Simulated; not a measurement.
# Infrared lines of Li₂O

Li₂O in the cubic space group Fm3̄m, with a = 4.497 Å. Zone-centre modes computed with LDA by linear response (a plane-wave cutoff of 1143 eV and 12 × 12 × 12 k-points). Each line is drawn with a width of 6 cm⁻¹, chosen for the plot; the lines are those of transverse modes, and the longitudinal ones of polar modes lie higher.

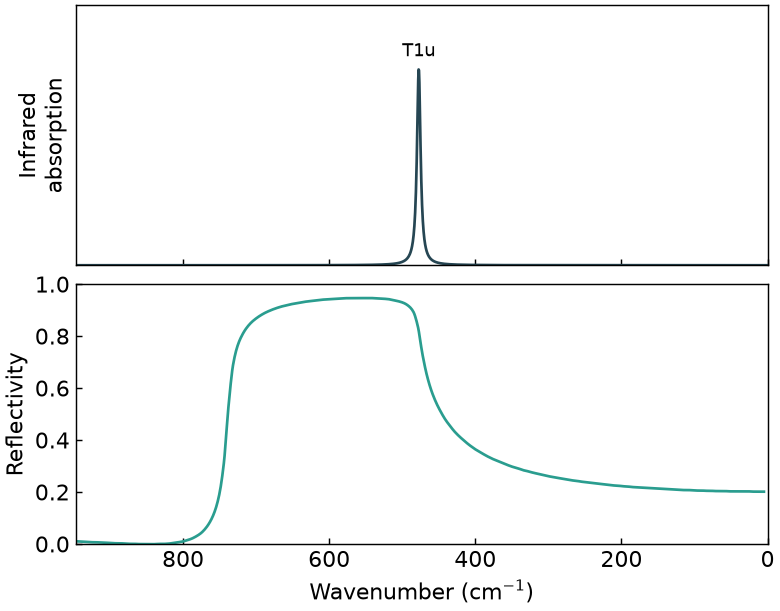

Of the 9 modes at the zone centre three are acoustic. The other 6 lie at two frequencies. Only the T1u mode at 477.4 cm⁻¹ shows in the infrared spectrum. The vibrations raise the dielectric constant from 2.90 (electrons alone) to 6.94. By the Lyddane–Sachs–Teller relation the longitudinal partner of the single infrared mode then lies at 739 cm⁻¹. More than 80 % of the light is reflected from about 475 to 720 cm⁻¹: the reststrahlen band. The reflectivity treats each mode as an oscillator whose damping is assumed to be 2 % of its frequency.

Measured cost: 7.5 s on 8 threads of Arm Neoverse V2, shared host (DFPT phonons, LDA, Li2O, 3 atoms, k-mesh 12×12×12, cutoff 1142.9 eV).
